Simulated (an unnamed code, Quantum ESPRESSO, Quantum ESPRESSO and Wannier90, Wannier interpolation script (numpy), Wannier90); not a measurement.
## ZrBr: spin Hall conductivity from Wannier functions

Wanted: a Wannier model of ZrBr with spin–orbit coupling and its spin Hall conductivity.

Program: Quantum ESPRESSO and Wannier90. Level of theory: PBEsol, plane waves, spinors with spin–orbit coupling; Wannier interpolation. Results are calculated unless marked as measured.

**1. Set-up**

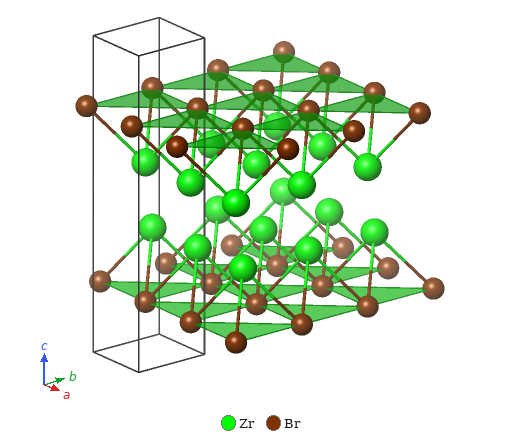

The starting structure, seen slightly off an axis (zirconium green, bromine brown). 3×3×1 cells are drawn. Some periodic images of atoms are drawn too.

The cell is taken from the Materials Project. The cell comes from a database of computed structures and need not be a phase that has been made.

**2. The state with spin–orbit coupling**

Without spin–orbit coupling the spin Hall conductivity of a non-magnetic crystal vanishes, so the run uses two-component states. It also sets the energy scale for the windows of the Wannier step.

scf.in reads:

```
&control
  calculation = 'scf', prefix = 'w', outdir = './tmp', pseudo_dir = './pseudo'
/
&system
  ibrav = 0, nat = 4, ntyp = 2
  ecutwfc = 60
  occupations = 'smearing', smearing = 'fd', degauss = 0.003675
  nbnd = 59
  noncolin = .true., lspinorb = .true.
/
&electrons
  conv_thr = 1e-09, mixing_beta = 0.4, mixing_mode = 'plain', electron_maxstep = 100
/
CELL_PARAMETERS angstrom
 3.45438715 0.00000000 0.00000000
 -1.72719358 2.99158703 0.00000000
 0.00000000 0.00000000 9.98886383
ATOMIC_SPECIES
 Zr 1.0 Zr.upf
 Br 1.0 Br.upf
ATOMIC_POSITIONS crystal
 Zr 0.66666667 0.33333333 0.62348270
 Zr 0.33333333 0.66666667 0.37651730
 Br 0.66666667 0.33333333 0.18258149
 Br 0.33333333 0.66666667 0.81741851
K_POINTS automatic
 8 8 3 0 0 0
```

Launch:

```console
$ OMP_NUM_THREADS=1 mpirun -n 4 pw.x -nk 4 -in scf.in > scf.out
```

Log:

```text
[excerpt: banner, timings and solver notes left out]
Program PWSCF v.7.5 starts
     bravais-lattice index     =            0
     lattice parameter (alat)  =       6.5278  a.u.
     unit-cell volume          =     696.6030 (a.u.)^3
     number of atoms/cell      =            4
     number of atomic types    =            2
     number of electrons       =        38.00
     number of Kohn-Sham states=           59
     kinetic-energy cutoff     =      60.0000  Ry
     charge density cutoff     =     240.0000  Ry
     scf convergence threshold =      1.0E-09
     mixing beta               =       0.4000
     number of iterations used =            8  plain     mixing
     Exchange-correlation= PBESOL
                           (   1   4  10   8   0   0   0)
     Non magnetic calculation with spin-orbit
     celldm(1)=   6.527846  celldm(2)=   0.000000  celldm(3)=   0.000000
     celldm(4)=   0.000000  celldm(5)=   0.000000  celldm(6)=   0.000000
     crystal axes: (cart. coord. in units of alat)
               a(1) = (   1.000000   0.000000   0.000000 )
               a(2) = (  -0.500000   0.866025   0.000000 )
               a(3) = (   0.000000   0.000000   2.891646 )
     reciprocal axes: (cart. coord. in units 2 pi/alat)
               b(1) = (  1.000000  0.577350 -0.000000 )
               b(2) = (  0.000000  1.154701  0.000000 )
               b(3) = (  0.000000 -0.000000  0.345824 )
     PseudoPot. # 1 for Zr read from file:
     ./pseudo/Zr.upf
     Pseudo is Norm-conserving + core correction, Zval = 12.0
     Generated using ONCVPSP code by D. R. Hamann
     PseudoPot. # 2 for Br read from file:
     ./pseudo/Br.upf
     Pseudo is Norm-conserving + core correction, Zval =  7.0
     Generated using ONCVPSP code by D. R. Hamann
     atomic species   valence    mass     pseudopotential
     Zr               12.00     1.00000     Zr( 1.00)
     Br                7.00     1.00000     Br( 1.00)
     12 Sym. Ops., with inversion, found
   Cartesian axes
     site n.     atom                  positions (alat units)
         1        Zr     tau(   1) = (   0.5000000   0.2886751   1.8028911  )
         2        Zr     tau(   2) = (  -0.0000000   0.5773503   1.0887546  )
         3        Br     tau(   3) = (   0.5000000   0.2886751   0.5279610  )
         4        Br     tau(   4) = (  -0.0000000   0.5773503   2.3636847  )
     number of k points=    25  Fermi-Dirac smearing, width (Ry)=  0.0037
                       cart. coord. in units 2pi/alat
[... cut ...]
     7.7165   7.7165   8.0123   8.0123   8.5515   8.5515   9.9007   9.9007
    10.7272  10.7272  11.7712  11.7712  12.3841  12.3841  12.4106  12.4106
    12.9094  12.9094  13.1210  13.1210  13.2207  13.2207  14.2483  14.2483
    15.3351  15.3352  16.4111
          k =-0.1250 0.3608-0.1153 (  5472 PWs)   bands (ev):
   -39.6750 -39.6750 -39.6318 -39.6318 -18.9939 -18.9939 -18.8913 -18.8913
   -17.3243 -17.3243 -17.2251 -17.2251 -17.1178 -17.1178 -17.0007 -17.0007
    -6.9130  -6.9130  -6.8565  -6.8565   3.7285   3.7285   3.8160   3.8160
     4.2812   4.2812   4.5963   4.5963   5.5860   5.5860   5.6570   5.6570
     7.6490   7.6490   8.4130   8.4130   8.8406   8.8406   9.5312   9.5312
    10.4321  10.4321  11.3528  11.3528  11.6887  11.6887  12.4506  12.4506
    12.8544  12.8544  13.0319  13.0319  13.3370  13.3370  14.9569  14.9569
    15.8705  15.8705  16.8715
          k =-0.1250 0.5052-0.1153 (  5474 PWs)   bands (ev):
   -39.6563 -39.6563 -39.6315 -39.6315 -18.9993 -18.9993 -18.9489 -18.9489
   -17.3421 -17.3421 -17.2771 -17.2771 -17.1507 -17.1507 -17.0280 -17.0280
    -6.7018  -6.7018  -6.6692  -6.6692   3.0985   3.0985   3.2014   3.2014
     4.4775   4.4775   4.6893   4.6893   5.3053   5.3053   5.3584   5.3584
     7.9885   7.9885   8.1879   8.1879   8.4431   8.4431  10.1191  10.1191
    10.5672  10.5672  11.8958  11.8958  12.4781  12.4781  12.7895  12.7895
    13.0775  13.0775  13.3054  13.3054  14.1404  14.1404  14.7660  14.7660
    15.1185  15.1185  16.3014
     the Fermi energy is     9.4359 ev
!    total energy              =    -265.54490638 Ry
     estimated scf accuracy    <          1.7E-11 Ry
     smearing contrib. (-TS)   =      -0.00157445 Ry
     internal energy E=F+TS    =    -265.54333193 Ry
     The total energy is F=E-TS. E is the sum of the following terms:
     one-electron contribution =    -118.29085059 Ry
     hartree contribution      =      72.20299402 Ry
     xc contribution           =     -60.40315521 Ry
     ewald contribution        =    -159.05232016 Ry
     convergence has been achieved in  11 iterations
     XML data file, charge density, pseudopotentials, collected wavefunctions
     Called by init_run:
     Called by electrons:
     Called by c_bands:
     Called by *egterg:
     Called by h_psi:
                                        0.00s GPU  (     335 calls)
     General routines
     Parallel routines
=------------------------------------------------------------------------------=
   JOB DONE.
=------------------------------------------------------------------------------=
=------------------------------------------------------------------------------=
   JOB DONE.
=------------------------------------------------------------------------------=
```

It took 1.7 min on 4 MPI ranks of Arm Neoverse V1, shared host; 6.9 min of CPU time.

This step gave:

```yaml
fermi_energy: 9.436 eV
```

The run, held to time reversal, converged; its Fermi energy lies at 9.44 eV on this program's zero.

**3. States along a path**

A path that lies mostly off the mesh serves as the test of the interpolation.

bands.in reads:

```
&control
  calculation = 'bands', prefix = 'w', outdir = './tmp', pseudo_dir = './pseudo', verbosity = 'low'
/
&system
  ibrav = 0, nat = 4, ntyp = 2
  ecutwfc = 60
  occupations = 'smearing', smearing = 'fd', degauss = 0.003675
  nbnd = 59
  noncolin = .true., lspinorb = .true.
/
&electrons
  conv_thr = 1e-09, mixing_beta = 0.4, mixing_mode = 'plain', electron_maxstep = 100, diago_full_acc = .true.
/
CELL_PARAMETERS angstrom
 3.45438715 0.00000000 0.00000000
 -1.72719358 2.99158703 0.00000000
 0.00000000 0.00000000 9.98886383
ATOMIC_SPECIES
 Zr 1.0 Zr.upf
 Br 1.0 Br.upf
ATOMIC_POSITIONS crystal
 Zr 0.66666667 0.33333333 0.62348270
 Zr 0.33333333 0.66666667 0.37651730
 Br 0.66666667 0.33333333 0.18258149
 Br 0.33333333 0.66666667 0.81741851
K_POINTS crystal_b
6
 0.00000000 0.00000000 0.00000000 10
 0.50000000 -0.00000000 0.00000000 10
 0.33333333 0.33333333 0.00000000 10
 0.00000000 0.00000000 0.00000000 10
 0.00000000 0.00000000 0.50000000 10
 0.50000000 -0.00000000 0.50000000 10
```

Launch:

```console
$ OMP_NUM_THREADS=1 mpirun -n 4 pw.x -nk 4 -in bands.in > bands.out
```

Log:

```text
[excerpt: banner, timings and solver notes left out]
[banner, memory and clock lines left out]
     bravais-lattice index     =            0
     lattice parameter (alat)  =       6.5278  a.u.
     unit-cell volume          =     696.6030 (a.u.)^3
     number of atoms/cell      =            4
     number of atomic types    =            2
     number of electrons       =        38.00
     number of Kohn-Sham states=           59
     kinetic-energy cutoff     =      60.0000  Ry
     charge density cutoff     =     240.0000  Ry
     Exchange-correlation= PBESOL
[...]
-17.3303 -17.3303 -17.3058 -17.3058 -17.1404 -17.1404 -17.0122 -17.0122
    -6.7006  -6.7006  -6.6673  -6.6673   2.8492   2.8492   3.0101   3.0101
     4.4274   4.4274   4.7126   4.7126   5.7837   5.7837   5.7870   5.7870
     7.8247   7.8247   8.0084   8.0084   8.2802   8.2802  10.1294  10.1294
    10.7946  10.7946  12.2595  12.2595  13.0223  13.0223  13.0304  13.0304
    13.1246  13.1246  13.4460  13.4460  13.6118  13.6118  13.8654  13.8654
    14.8455  14.8455  15.5026
     XML data file, pseudopotentials, collected wavefunctions
                                        0.00s GPU  (     655 calls)
                                        0.00s GPU  (     655 calls)
```

Wall time 2.8 min (4 MPI ranks).

**4. States on the Wannier mesh**

This interface needs every point of a uniform mesh, without symmetry, and many empty states for the outer window.

nscf.in reads:

```
&control
  calculation = 'nscf', prefix = 'w', outdir = './tmp', pseudo_dir = './pseudo', verbosity = 'low'
/
&system
  ibrav = 0, nat = 4, ntyp = 2
  ecutwfc = 60
  occupations = 'smearing', smearing = 'fd', degauss = 0.003675
  nbnd = 78
  noncolin = .true., lspinorb = .true.
  nosym = .true., noinv = .true.
/
&electrons
  conv_thr = 1e-09, mixing_beta = 0.4, mixing_mode = 'plain', electron_maxstep = 100, diago_full_acc = .true.
/
CELL_PARAMETERS angstrom
 3.45438715 0.00000000 0.00000000
 -1.72719358 2.99158703 0.00000000
 0.00000000 0.00000000 9.98886383
ATOMIC_SPECIES
 Zr 1.0 Zr.upf
 Br 1.0 Br.upf
ATOMIC_POSITIONS crystal
 Zr 0.66666667 0.33333333 0.62348270
 Zr 0.33333333 0.66666667 0.37651730
 Br 0.66666667 0.33333333 0.18258149
 Br 0.33333333 0.66666667 0.81741851
K_POINTS crystal
48
 0.0000000000 0.0000000000 0.0000000000 0.02083333
 0.0000000000 0.0000000000 0.3333333333 0.02083333
 0.0000000000 0.0000000000 0.6666666667 0.02083333
 ... (the rest of the uniform mesh)
```

Launch:

```console
$ OMP_NUM_THREADS=1 mpirun -n 4 pw.x -nk 4 -in nscf.in > nscf.out
```

Log:

```text
[excerpt: banner, timings and solver notes left out]
[banner, memory and clock lines left out]
     bravais-lattice index     =            0
     lattice parameter (alat)  =       6.5278  a.u.
     unit-cell volume          =     696.6030 (a.u.)^3
     number of atoms/cell      =            4
     number of atomic types    =            2
     number of electrons       =        38.00
     number of Kohn-Sham states=           78
     kinetic-energy cutoff     =      60.0000  Ry
     charge density cutoff     =     240.0000  Ry
[...]
10.2750  10.2750  11.6648  11.6648  12.0228  12.0228  12.6477  12.6477
    13.2185  13.2185  13.3933  13.3933  14.3752  14.3752  15.5126  15.5126
    15.7655  15.7655  16.4753  16.4753  16.9682  16.9682  17.5996  17.5996
    17.8316  17.8316  18.3609  18.3609  19.4031  19.4031  19.7295  19.7295
    20.0905  20.0905  20.9404  20.9404  21.1370  21.1370
     the Fermi energy is     9.3468 ev
     (compare with:     9.4359 eV, computed in scf)
     XML data file, pseudopotentials, collected wavefunctions
                                        0.00s GPU  (     814 calls)
                                        0.00s GPU  (     814 calls)
```

Wall time 3.9 min (4 MPI ranks); 16 min of CPU time.

**5. The interface to Wannier90**

Overlaps between neighbouring points give spreads and the position operator; the spin matrices serve the spin current.

pw2wan.in reads:

```
&inputpp
  outdir = './tmp', prefix = 'w', seedname = 'w'
  write_mmn = .true., write_amn = .true., write_spn = .true., spn_formatted = .true.
/
```

Launch:

```console
$ OMP_NUM_THREADS=1 mpirun -n 4 pw2wannier90.x -in pw2wan.in > pw2wannier90.out
```

Log:

```text
[excerpt: banner, timings and solver notes left out]
[banner, memory and clock lines left out]
     Reading nscf_save data
     ./tmp/w.save/
     IMPORTANT: XC functional enforced from input :
     Exchange-correlation= PBESOL
                           (   1   4  10   8   0   0   0)
     Any further DFT definition will be discarded
     Please, verify this is what you really want
     Reading collected, re-writing distributed wavefunctions
      Spin CASE ( non-collinear )
  Wannier mode is: standalone
  -----------------
  *** Reading nnkp
  -----------------
[...]
0.500005    0.288672    1.802883  2  1  1    1.000000
[... cut ...]
  *** Compute  A projections
  Number of local k points =       48
  AMN calculated
  ---------------
  *** Compute  M
  ---------------
  Number of local k points =       48
  MMN calculated
  ------------------
  *** Compute  Spin
  ------------------
  Number of local k points =       48
  SPIN calculated
  *** Orbital terms are not computed
  *** SHC terms are not computed
  ----------------
  *** Write bands
  ----------------
  *** Plot info is not printed
  *** Parity info is not printed
  ------------
  *** Stop pp
  ------------
     Internal routines:
     Internal routines:
```

Elapsed: 44 s, on 4 MPI ranks.

**6. Wannier90**

Wannier90 first disentangles the subspace, then fixes the gauge.

w.win reads:

```
num_wann = 40
num_bands = 62
exclude_bands = 1-16
dis_win_max = 21.01
dis_froz_max = 11.44
dis_num_iter = 200
dis_conv_tol = 1e-7
dis_mix_ratio = 0.8
num_iter = 200
conv_tol = 1e-6
conv_window = 4
num_print_cycles = 50
guiding_centres = true
spinors = true
spn_formatted = true
write_u_matrices = true
begin projections
f=0.666667,0.333333,0.623483:s;d
f=0.333333,0.666667,0.376517:s;d
f=0.666667,0.333333,0.182581:s;p
f=0.333333,0.666667,0.817419:s;p
end projections
begin unit_cell_cart
ang
 3.45438715 0.00000000 0.00000000
 -1.72719358 2.99158703 0.00000000
 0.00000000 0.00000000 9.98886383
end unit_cell_cart
begin atoms_frac
Zr 0.66666667 0.33333333 0.62348270
Zr 0.33333333 0.66666667 0.37651730
Br 0.66666667 0.33333333 0.18258149
Br 0.33333333 0.66666667 0.81741851
end atoms_frac
mp_grid = 4 4 3
begin kpoints
 0.0000000000 0.0000000000 0.0000000000
 0.0000000000 0.0000000000 0.3333333333
 0.0000000000 0.0000000000 0.6666666667
 ... (the rest of the uniform mesh)
end kpoints
```

Launch:

```console
$ OMP_NUM_THREADS=1 mpirun -n 4 wannier90.x w > wannier90.out
```

Log:

```text
[excerpt: banners, tables of k-points and intermediate centres left out]
                                    SYSTEM
                                    ------
                              Lattice Vectors (Ang)
                    a_1     3.454387   0.000000   0.000000
                    a_2    -1.727194   2.991587   0.000000
                    a_3     0.000000   0.000000   9.988864
                   Unit Cell Volume:     103.22592  (Ang^3)
                        Reciprocal-Space Vectors (Ang^-1)
                    b_1     1.818900   1.050142  -0.000000
                    b_2     0.000000   2.100285   0.000000
                    b_3     0.000000  -0.000000   0.629019
 *----------------------------------------------------------------------------*
 |   Site       Fractional Coordinate          Cartesian Coordinate (Ang)     |
 +----------------------------------------------------------------------------+
 | zr   1   0.66667   0.33333   0.62348   |    1.72719   0.99720   6.22788    |
 | zr   2   0.33333   0.66667   0.37652   |   -0.00000   1.99439   3.76098    |
 | br   1   0.66667   0.33333   0.18258   |    1.72719   0.99720   1.82378    |
 | br   2   0.33333   0.66667   0.81742   |   -0.00000   1.99439   8.16508    |
 *----------------------------------------------------------------------------*
[... cut ...]
  WF centre and spread   22  (  0.000061,  1.799029,  3.716487 )     2.00923206
  WF centre and spread   23  (  0.000055,  2.187337,  3.716680 )     2.01025828
  WF centre and spread   24  (  0.000172,  2.187493,  3.716577 )     2.00896193
  WF centre and spread   25  (  1.727218,  0.999745,  1.857939 )     0.90324381
  WF centre and spread   26  (  1.727218,  0.999745,  1.857940 )     0.90323546
  WF centre and spread   27  (  1.727193,  0.997268,  1.696405 )     1.49665755
  WF centre and spread   28  (  1.727194,  0.997268,  1.696395 )     1.49668232
  WF centre and spread   29  (  1.727154,  1.006431,  1.846008 )     1.46824192
  WF centre and spread   30  (  1.727165,  1.006437,  1.845997 )     1.46817778
  WF centre and spread   31  (  1.727181,  0.984789,  1.846039 )     1.46812208
  WF centre and spread   32  (  1.727192,  0.984780,  1.846038 )     1.46800691
  WF centre and spread   33  ( -0.000024,  1.991842,  8.130925 )     0.90324371
  WF centre and spread   34  ( -0.000024,  1.991842,  8.130924 )     0.90324627
  WF centre and spread   35  (  0.000001,  1.994320,  8.292459 )     1.49666918
  WF centre and spread   36  ( -0.000001,  1.994320,  8.292455 )     1.49667107
  WF centre and spread   37  (  0.000026,  1.985155,  8.142860 )     1.46827406
  WF centre and spread   38  (  0.000030,  1.985144,  8.142868 )     1.46813952
  WF centre and spread   39  ( -0.000001,  2.006779,  8.142822 )     1.46809449
  WF centre and spread   40  (  0.000003,  2.006807,  8.142828 )     1.46796704
  Sum of centres and spreads ( 34.543883, 59.808182,199.777110 )    97.54882985
         Spreads (Ang^2)       Omega I      =    54.145604330
        ================       Omega D      =    19.524965607
                               Omega OD     =    23.878260219
    Final Spread (Ang^2)       Omega Total  =    97.548830157
 Writing checkpoint file w.chk... done
 *---------------------------------------------------------------------------*
 |                               PLOTTING                                    |
 *---------------------------------------------------------------------------*
 *===========================================================================*
 *===========================================================================*
 All done: wannier90 exiting
```

Wannier90's subspace iteration was stopped at its cap, which is common practice; the check of the interpolation is the first test of the model.

This step gave:

```yaml
gauge_invariant_spread: 54.15 Å²
diagonal_spread: 19.52 Å²
off_diagonal_spread: 23.88 Å²
total_spread: 97.55 Å²
```

[end of part 1 of 2]

[Logs and program files are shortened in this print: banners, set-up blocks, solver, clock and traceback lines can be left out without a mark of their own.]

[Logs are printed without paths, hosts, clocks, repeated set-up lines and the standing remarks that a program may print on its own settings, such as how far it seeks lower states.]

[Hosts, paths, dates, database ids (printed as entryN), source tags and the programs' standing remarks are cut or masked in the printed files.]

[Where a cell is said to come from a database of computed structures, the database is the Materials Project.]

[Lattice constants of own cells that a recipe calls measured were typed without a cited source.]
